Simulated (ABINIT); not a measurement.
# ZrSe2 (P-3m1): a self-consistent loop beyond G0W0, cycle by cycle, part 3 of 3

Aim: iterate the self-energy on ZrSe2 (P-3m1) and follow the gap from cycle to cycle.

ABINIT 10.8.3; PBE and many-body steps on it, plane waves. Known limits of the many-body steps: not at the basis limit; mesh may overstate the screening; no spin-orbit coupling; coarse k mesh.

So far. Step 11 (QSGW, cycle 3): Against the cycle before, the gap moves by −0.099 eV.

## (14) QSGW, cycle 4

This step: QSGW on PBE, plane waves, norm-conserving pseudopotentials.

run.abi

```
acell 3*1.0 Angstrom
rprim 
  3.765999999623 0.000000000087 0.000000000000
  -1.882999999887 3.261451670282 0.000000000000
  0.000000000000 0.000000000000 6.150000000000
ntypat 2
znucl 40 34
natom 3
typat 1 2 2
xred 
  -0.000000000000 -0.000000000000 0.000000000000
  0.666666666667 0.333333333333 0.741954167627
  0.333333333333 0.666666666667 0.258045832373
pp_dirpath "pseudos"
pseudos "Zr.upf, Se.upf"
ecut 48
ngkpt 3 3 2
nshiftk 1
shiftk 0 0 0
kptopt 1
chksymbreak 0
istwfk *1
occopt 1
irdwfk 1
optdriver 4
nband 152
gwcalctyp 28
ecutsigx 48
symsigma 0
nkptgw 6
kptgw 
  0.0000000000 0.0000000000 0.0000000000
  0.3333333333 0.0000000000 0.0000000000
  0.3333333333 0.3333333333 0.0000000000
  0.0000000000 0.0000000000 0.5000000000
  0.3333333333 0.0000000000 0.5000000000
  0.3333333333 0.3333333333 0.5000000000
bdgw 
  25 47
  25 47
  25 47
  25 47
  25 47
  25 47
ecuteps 5
irdscr 1
ppmodel 1
irdqps 1
rhoqpmix 0.3
indata_prefix "in"
outdata_prefix "out"
tmpdata_prefix "tmp"
```

Command:

```bash
> OMP_NUM_THREADS=1 mpirun -n 4 abinit run.abi > log
```

Numbers of over 12 decimals in the logs are rounded to 6 here.

Output:

```text
.Version 10.8.3 of ABINIT. v10.8.2 released Aug 2026.

 Symmetries : space group P-3 m 1 (#164); Bravais hP (primitive hexag.)
[... echo of the input left out ...]
== DATASET  1 ==================================================================
-   mpi_nproc: 4, omp_nthreads: 1 (-1 if OMP is not activated)

--- !DatasetInfo
iteration_state: {dtset: 1, }
dimensions: {natom: 3, nkpt: 6, mband: 152, nsppol: 1, nspinor: 1, nspden: 1, mpw: 8104, }
cutoff_energies: {ecut:  48.0, pawecutdg:  -1.0, }
[...]
.  kptgw no:  4; Maximum DeltaE = (  -0.029   0.008) for band index: 20
.  kptgw no:  5; Maximum DeltaE = (  -0.073   0.009) for band index: 23
.  kptgw no:  6; Maximum DeltaE = (  -0.019   0.012) for band index: 18

== END DATASET(S) ==============================================================
================================================================================

 -outvars: echo values of variables after computation  --------
           etotal      0.0000000000E+00
            nband         152
             nkpt           6
          spgroup         164
 [... the other variables as echoed above ...]

 Calculation completed.
```

Wall time 3.1 min (4 MPI ranks of Arm Neoverse V1, shared host); peak memory 2.5 GiB.

Numbers from this step:

| Quantity | Value |
| --- | --- |
| quasiparticle gap on the mesh | 1.037 eV |
| gap of the density functional on the mesh | 0.4748 eV |
| k of the valence top | 0, 0, 0 |
| k of the conduction bottom | 0.3333, 0, 0.5 |
| least direct quasiparticle gap on the computed points | 1.744 eV |

Against the cycle before, the gap moves by −0.018 eV.

## (15) Screening, 3×3×2 mesh, 152 bands, screening to 136.1 eV

This step: RPA screening on PBE, plane waves, norm-conserving pseudopotentials.

run.abi

```
acell 3*1.0 Angstrom
rprim 
  3.765999999623 0.000000000087 0.000000000000
  -1.882999999887 3.261451670282 0.000000000000
  0.000000000000 0.000000000000 6.150000000000
ntypat 2
znucl 40 34
natom 3
typat 1 2 2
xred 
  -0.000000000000 -0.000000000000 0.000000000000
  0.666666666667 0.333333333333 0.741954167627
  0.333333333333 0.666666666667 0.258045832373
pp_dirpath "pseudos"
pseudos "Zr.upf, Se.upf"
ecut 48
ngkpt 3 3 2
nshiftk 1
shiftk 0 0 0
kptopt 1
chksymbreak 0
istwfk *1
occopt 1
irdwfk 1
optdriver 3
nband 152
ecuteps 5
inclvkb 2
awtr 1
symchi 1
gwcalctyp 28
mbpt_sciss 0.847 eV
nqptdm 1
qptdm 
  0 0 0
indata_prefix "in"
outdata_prefix "out"
tmpdata_prefix "tmp"
```

Output:

```text
.Version 10.8.3 of ABINIT. v10.8.2 released Aug 2026.

 Symmetries : space group P-3 m 1 (#164); Bravais hP (primitive hexag.)
[... echo of the input left out ...]
== DATASET  1 ==================================================================
-   mpi_nproc: 4, omp_nthreads: 1 (-1 if OMP is not activated)

--- !DatasetInfo
iteration_state: {dtset: 1, }
dimensions: {natom: 3, nkpt: 6, mband: 152, nsppol: 1, nspinor: 1, nspden: 1, mpw: 8104, }
cutoff_energies: {ecut:  48.0, pawecutdg:  -1.0, }
[...]
[... chi0 elements left out ...]
 For q-point:  0.000010 0.000020 0.000030
  dielectric constant =  22.8526
  dielectric constant without local fields =  25.6128

  Average fulfillment of the sum rule on Im[epsilon] for q-point    1 :     44.19  [%]
[... wings left out ...]
== END DATASET(S) ==============================================================
================================================================================

 -outvars: echo values of variables after computation  --------
           etotal      0.0000000000E+00
            nband         152
             nkpt           6
          spgroup         164
 [... the other variables as echoed above ...]

 Calculation completed.
```

Run time: 28 s. Hardware: 4 MPI ranks; peak memory 1.2 GiB; 1.8 min of CPU time.

This step gave:

```
ε∞ with local fields, on this mesh, along the program's q direction : 22.85
the same without local fields                                       : 25.61
plasma frequency                                                    : 33.09 eV
plane waves in the screening matrix                                 : 287
```

This screening uses the functional's bands under a rigid shift, the mean opening of the cycle before.

## (16) Screening, 3×3×2 mesh, 152 bands, screening to 136.1 eV

This step: RPA screening on PBE from quasiparticle energies and orbitals, plane waves, norm-conserving pseudopotentials.

Edit run.abi of step 15 so:

```diff
@@ -30,7 +30,11 @@
 symchi 1
+irdqps 1
 gwcalctyp 28
-mbpt_sciss 0.847 eV
-nqptdm 1
+nqptdm 5
 qptdm 
-  0 0 0
+  0.3333333333 0.0000000000 0.0000000000
+  0.3333333333 0.3333333333 0.0000000000
+  0.0000000000 0.0000000000 0.5000000000
+  0.3333333333 0.0000000000 0.5000000000
+  0.3333333333 0.3333333333 0.5000000000
 indata_prefix "in"
```

mrgscr.stdin

```
2
merged
q0_SCR
out_SCR
1
```

Command:

```bash
> OMP_NUM_THREADS=1 mpirun -n 4 abinit run.abi > log; mrgscr < mrgscr.stdin
```

Output:

```text
.Version 10.8.3 of ABINIT. v10.8.2 released Aug 2026.

 Symmetries : space group P-3 m 1 (#164); Bravais hP (primitive hexag.)
[... echo of the input left out ...]
== DATASET  1 ==================================================================
-   mpi_nproc: 4, omp_nthreads: 1 (-1 if OMP is not activated)

--- !DatasetInfo
iteration_state: {dtset: 1, }
dimensions: {natom: 3, nkpt: 6, mband: 152, nsppol: 1, nspinor: 1, nspden: 1, mpw: 8104, }
cutoff_energies: {ecut:  48.0, pawecutdg:  -1.0, }
[...]
q-point number  1        q = ( 0.333333, 0.000000, 0.000000) [r.l.u.]
--------------------------------------------------------------------------------
[... chi0 elements left out ...]
  Average fulfillment of the sum rule on Im[epsilon] for q-point    2 :     46.69  [%]

--------------------------------------------------------------------------------
  q-point number  2        q = ( 0.333333, 0.333333, 0.000000) [r.l.u.]
--------------------------------------------------------------------------------
[... chi0 elements left out ...]
  Average fulfillment of the sum rule on Im[epsilon] for q-point    3 :     45.20  [%]

 [... 3 further q-points ...]
```

Wall time 34 s (4 MPI ranks); peak memory 1.1 GiB; 2.3 min of CPU time.

Numbers from this step:

```
plasma frequency                    : 33.09 eV
plane waves in the screening matrix : 287
```

This screening reads the quasiparticle levels of the cycle before.

## (17) QSGW, cycle 5

This step: QSGW on PBE, plane waves, norm-conserving pseudopotentials.

Edit run.abi of step 16 so:

```diff
@@ -24,12 +24,10 @@
 irdwfk 1
-optdriver 3
+optdriver 4
 nband 152
-ecuteps 5
-inclvkb 2
-awtr 1
-symchi 1
-irdqps 1
 gwcalctyp 28
-nqptdm 5
-qptdm 
+ecutsigx 48
+symsigma 0
+nkptgw 6
+kptgw 
+  0.0000000000 0.0000000000 0.0000000000
   0.3333333333 0.0000000000 0.0000000000
@@ -39,2 +37,14 @@
   0.3333333333 0.3333333333 0.5000000000
+bdgw 
+  25 47
+  25 47
+  25 47
+  25 47
+  25 47
+  25 47
+ecuteps 5
+irdscr 1
+ppmodel 1
+irdqps 1
+rhoqpmix 0.3
 indata_prefix "in"
```

Command:

```bash
> OMP_NUM_THREADS=1 mpirun -n 4 abinit run.abi > log
```

Output:

```text
.Version 10.8.3 of ABINIT. v10.8.2 released Aug 2026.

 Symmetries : space group P-3 m 1 (#164); Bravais hP (primitive hexag.)
[... echo of the input left out ...]
== DATASET  1 ==================================================================
-   mpi_nproc: 4, omp_nthreads: 1 (-1 if OMP is not activated)

--- !DatasetInfo
iteration_state: {dtset: 1, }
dimensions: {natom: 3, nkpt: 6, mband: 152, nsppol: 1, nspinor: 1, nspden: 1, mpw: 8104, }
cutoff_energies: {ecut:  48.0, pawecutdg:  -1.0, }
[...]
.  kptgw no:  4; Maximum DeltaE = (  -0.018  -0.004) for band index: 19
.  kptgw no:  5; Maximum DeltaE = (  -0.022  -0.012) for band index: 23
.  kptgw no:  6; Maximum DeltaE = (  -0.011  -0.010) for band index: 19

== END DATASET(S) ==============================================================
================================================================================

 -outvars: echo values of variables after computation  --------
           etotal      0.0000000000E+00
            nband         152
             nkpt           6
          spgroup         164
 [... the other variables as echoed above ...]

 Calculation completed.
```

Elapsed: 3.1 min, on 4 MPI ranks; peak memory 2.5 GiB; 12 min of CPU time.

Numbers from this step:

```
quasiparticle gap on the mesh                         : 1.053 eV
gap of the density functional on the mesh             : 0.4748 eV
k of the valence top                                  : 0, 0, 0
k of the conduction bottom                            : 0.3333, 0, 0.5
least direct quasiparticle gap on the computed points : 1.763 eV
```

Against the cycle before, the gap moves by +0.016 eV.

## (18) Screening, 3×3×2 mesh, 152 bands, screening to 136.1 eV

This step: RPA screening on PBE, plane waves, norm-conserving pseudopotentials.

run.abi

```
acell 3*1.0 Angstrom
rprim 
  3.765999999623 0.000000000087 0.000000000000
  -1.882999999887 3.261451670282 0.000000000000
  0.000000000000 0.000000000000 6.150000000000
ntypat 2
znucl 40 34
natom 3
typat 1 2 2
xred 
  -0.000000000000 -0.000000000000 0.000000000000
  0.666666666667 0.333333333333 0.741954167627
  0.333333333333 0.666666666667 0.258045832373
pp_dirpath "pseudos"
pseudos "Zr.upf, Se.upf"
ecut 48
ngkpt 3 3 2
nshiftk 1
shiftk 0 0 0
kptopt 1
chksymbreak 0
istwfk *1
occopt 1
irdwfk 1
optdriver 3
nband 152
ecuteps 5
inclvkb 2
awtr 1
symchi 1
gwcalctyp 28
mbpt_sciss 0.864 eV
nqptdm 1
qptdm 
  0 0 0
indata_prefix "in"
outdata_prefix "out"
tmpdata_prefix "tmp"
```

Output:

```text
.Version 10.8.3 of ABINIT. v10.8.2 released Aug 2026.

 Symmetries : space group P-3 m 1 (#164); Bravais hP (primitive hexag.)
[... echo of the input left out ...]
== DATASET  1 ==================================================================
-   mpi_nproc: 4, omp_nthreads: 1 (-1 if OMP is not activated)

--- !DatasetInfo
iteration_state: {dtset: 1, }
dimensions: {natom: 3, nkpt: 6, mband: 152, nsppol: 1, nspinor: 1, nspden: 1, mpw: 8104, }
cutoff_energies: {ecut:  48.0, pawecutdg:  -1.0, }
[...]
[... chi0 elements left out ...]
 For q-point:  0.000010 0.000020 0.000030
  dielectric constant =  22.7190
  dielectric constant without local fields =  25.4533

  Average fulfillment of the sum rule on Im[epsilon] for q-point    1 :     44.22  [%]
[... wings left out ...]
== END DATASET(S) ==============================================================
================================================================================

 -outvars: echo values of variables after computation  --------
           etotal      0.0000000000E+00
            nband         152
             nkpt           6
          spgroup         164
 [... the other variables as echoed above ...]

 Calculation completed.
```

The job ended after 28 s (4 MPI ranks; peak memory 1.2 GiB; 1.9 min of CPU time).

This step gave:

```
ε∞ with local fields, on this mesh, along the program's q direction : 22.72
the same without local fields                                       : 25.45
plasma frequency                                                    : 33.09 eV
plane waves in the screening matrix                                 : 287
```

This screening uses the functional's bands under a rigid shift, the mean opening of the cycle before.

## (19) Screening, 3×3×2 mesh, 152 bands, screening to 136.1 eV

This step: RPA screening on PBE from quasiparticle energies and orbitals, plane waves, norm-conserving pseudopotentials.

Edit run.abi of step 18 so:

```diff
@@ -30,7 +30,11 @@
 symchi 1
+irdqps 1
 gwcalctyp 28
-mbpt_sciss 0.864 eV
-nqptdm 1
+nqptdm 5
 qptdm 
-  0 0 0
+  0.3333333333 0.0000000000 0.0000000000
+  0.3333333333 0.3333333333 0.0000000000
+  0.0000000000 0.0000000000 0.5000000000
+  0.3333333333 0.0000000000 0.5000000000
+  0.3333333333 0.3333333333 0.5000000000
 indata_prefix "in"
```

mrgscr.stdin is that of step 16.

Command:

```bash
> OMP_NUM_THREADS=1 mpirun -n 4 abinit run.abi > log; mrgscr < mrgscr.stdin
```

Output:

```text
.Version 10.8.3 of ABINIT. v10.8.2 released Aug 2026.

 Symmetries : space group P-3 m 1 (#164); Bravais hP (primitive hexag.)
[... echo of the input left out ...]
== DATASET  1 ==================================================================
-   mpi_nproc: 4, omp_nthreads: 1 (-1 if OMP is not activated)

--- !DatasetInfo
iteration_state: {dtset: 1, }
dimensions: {natom: 3, nkpt: 6, mband: 152, nsppol: 1, nspinor: 1, nspden: 1, mpw: 8104, }
cutoff_energies: {ecut:  48.0, pawecutdg:  -1.0, }
[...]
q-point number  1        q = ( 0.333333, 0.000000, 0.000000) [r.l.u.]
--------------------------------------------------------------------------------
[... chi0 elements left out ...]
  Average fulfillment of the sum rule on Im[epsilon] for q-point    2 :     46.68  [%]

--------------------------------------------------------------------------------
  q-point number  2        q = ( 0.333333, 0.333333, 0.000000) [r.l.u.]
--------------------------------------------------------------------------------
[... chi0 elements left out ...]
  Average fulfillment of the sum rule on Im[epsilon] for q-point    3 :     45.20  [%]

 [... 3 further q-points ...]
```

Wall time 39 s (4 MPI ranks); peak memory 1.1 GiB; 2.6 min of CPU time.

Numbers from this step:

```yaml
plasma_frequency: 33.09 eV
plane_waves_in_the_screening_matrix: 287
```

This screening reads the quasiparticle levels of the cycle before.

## (20) QSGW, cycle 6

This step: QSGW on PBE, plane waves, norm-conserving pseudopotentials.

Edit run.abi of step 19 so:

```diff
@@ -24,12 +24,10 @@
 irdwfk 1
-optdriver 3
+optdriver 4
 nband 152
-ecuteps 5
-inclvkb 2
-awtr 1
-symchi 1
-irdqps 1
 gwcalctyp 28
-nqptdm 5
-qptdm 
+ecutsigx 48
+symsigma 0
+nkptgw 6
+kptgw 
+  0.0000000000 0.0000000000 0.0000000000
   0.3333333333 0.0000000000 0.0000000000
@@ -39,2 +37,14 @@
   0.3333333333 0.3333333333 0.5000000000
+bdgw 
+  25 47
+  25 47
+  25 47
+  25 47
+  25 47
+  25 47
+ecuteps 5
+irdscr 1
+ppmodel 1
+irdqps 1
+rhoqpmix 0.3
 indata_prefix "in"
```

Command:

```bash
> OMP_NUM_THREADS=1 mpirun -n 4 abinit run.abi > log
```

Output:

```text
.Version 10.8.3 of ABINIT. v10.8.2 released Aug 2026.

 Symmetries : space group P-3 m 1 (#164); Bravais hP (primitive hexag.)
[... echo of the input left out ...]
== DATASET  1 ==================================================================
-   mpi_nproc: 4, omp_nthreads: 1 (-1 if OMP is not activated)

--- !DatasetInfo
iteration_state: {dtset: 1, }
dimensions: {natom: 3, nkpt: 6, mband: 152, nsppol: 1, nspinor: 1, nspden: 1, mpw: 8104, }
cutoff_energies: {ecut:  48.0, pawecutdg:  -1.0, }
[...]
.  kptgw no:  4; Maximum DeltaE = (   0.008  -0.005) for band index: 18
.  kptgw no:  5; Maximum DeltaE = (   0.008  -0.013) for band index: 23
.  kptgw no:  6; Maximum DeltaE = (   0.000  -0.002) for band index: 19

== END DATASET(S) ==============================================================
================================================================================

 -outvars: echo values of variables after computation  --------
           etotal      0.0000000000E+00
            nband         152
             nkpt           6
          spgroup         164
 [... the other variables as echoed above ...]

 Calculation completed.
```

Elapsed: 3 min, on 4 MPI ranks; peak memory 2.5 GiB; 12 min of CPU time.

This step gave:

- quasiparticle gap on the mesh: 1.059 eV
- gap of the density functional on the mesh: 0.4748 eV
- k of the valence top: 0, 0, 0
- k of the conduction bottom: 0.3333, 0, 0.5
- least direct quasiparticle gap on the computed points: 1.764 eV

Against the cycle before, the gap moves by +0.006 eV.

## (21) Side by side

Times are wall times on 4 MPI ranks of Arm Neoverse V1, shared host, good to a factor of about two. A run's time includes the screening step that it read.

| run | mesh | bands | screening cutoff (eV) | DFT gap (eV) | gap on the mesh (eV) | direct (eV) | ε∞ used | time |
| --- | --- | --- | --- | --- | --- | --- | --- | --- |
| G0W0 | 3×3×2 | 152 | 136.1 | 0.475 | 1.026 | 1.751 | 33.24 | 77 s |
| QSGW, cycle 1 | 3×3×2 | 152 | 136.1 | 0.475 | 1.155 | 1.944 | 33.24 | 4.2 min |
| QSGW, cycle 2 | 3×3×2 | 152 | 136.1 | 0.475 | 1.154 | 1.900 | 21.88 | 4.3 min |
| QSGW, cycle 3 | 3×3×2 | 152 | 136.1 | 0.475 | 1.055 | 1.756 | 21.89 | 4.3 min |
| QSGW, cycle 4 | 3×3×2 | 152 | 136.1 | 0.475 | 1.037 | 1.744 | 22.72 | 4.2 min |
| QSGW, cycle 5 | 3×3×2 | 152 | 136.1 | 0.475 | 1.053 | 1.763 | 22.85 | 4.1 min |
| QSGW, cycle 6 | 3×3×2 | 152 | 136.1 | 0.475 | 1.059 | 1.764 | 22.72 | 4.1 min |

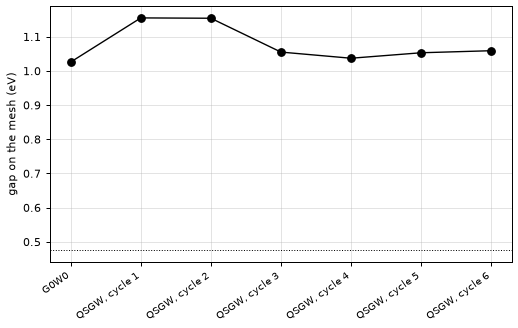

The gap through the cycles; the dotted line is the starting gap.

## (22) Summary of results

```json
{
 "G0W0": "1.026 eV",
 "QSGW, cycle 1": "1.155 eV",
 "QSGW, cycle 2": "1.154 eV",
 "QSGW, cycle 3": "1.055 eV",
 "QSGW, cycle 4": "1.037 eV",
 "QSGW, cycle 5": "1.053 eV",
 "QSGW, cycle 6": "1.059 eV",
 "known limits": "not at the basis limit; mesh may overstate the screening; no spin-orbit coupling; coarse k mesh"
}
```

What this shows: Only the bands that the input lists are updated; the others, empty or deep, keep the functional's energies or take a rigid shift. QSGW ends at 1.06 eV, +0.03 eV from G0W0, after 6 cycles that took 24 min beside the first screening; the last moved the gap by 0.006 eV. Against experiment, by QSGW, cycle 6: the gap of 1.06 eV lies −0.14 eV from the measured 1.2 eV (indirect, quoted 2022). These are gaps on the mesh, at modest bands and cutoff. The calculation has static nuclei and no excitons; a measured gap holds zero-point and thermal motion, which mostly lowers it. Bands and cutoff are finite, so the gap is not at the basis limit. The miss can reach some tenths of an eV and take either sign; the mesh is an error of its own. A denser mesh or path gives a starting gap of 0.19 eV: the GW mesh misses a band edge, so its gaps are not the fundamental one. The 3×3×2 mesh is coarse for this cell, which bears on the long-range parts of exchange and screening. For the PBE start: The RPA ε∞ on this mesh reaches over 25; with a narrow direct gap a coarse mesh can overstate it, and the correction is then too small. In the updated screening the q = 0 part is built from Kohn-Sham bands under a rigid shift, the other q from the quasiparticle levels. The many-body steps are scalar-relativistic: spin-orbit coupling is not in them.

[Paths, hosts, dates, memory and timing lines, banners, echoed tables and standing remarks are left out of the program output.]

[Logs are printed without paths, hosts, clocks, repeated set-up lines and the standing remarks that a program may print on its own settings, such as how far it seeks lower states.]

[Runs of the session that timed out or met a known fault of the program may be left out.]

[Hosts, paths, dates, database ids (printed as entryN), source tags and the programs' standing remarks are cut or masked in the printed files.]

[G0W0 gaps are taken among the corrected bands and points alone; a level outside them can change the order at an edge.]

[Where the unnamed code stands beside ABINIT at settings called matched, ABINIT's density can come from a denser mesh and the files from another edition; pairs whose starting gaps differed by over 0.03 eV were left out, so agreement reads better than it is.]
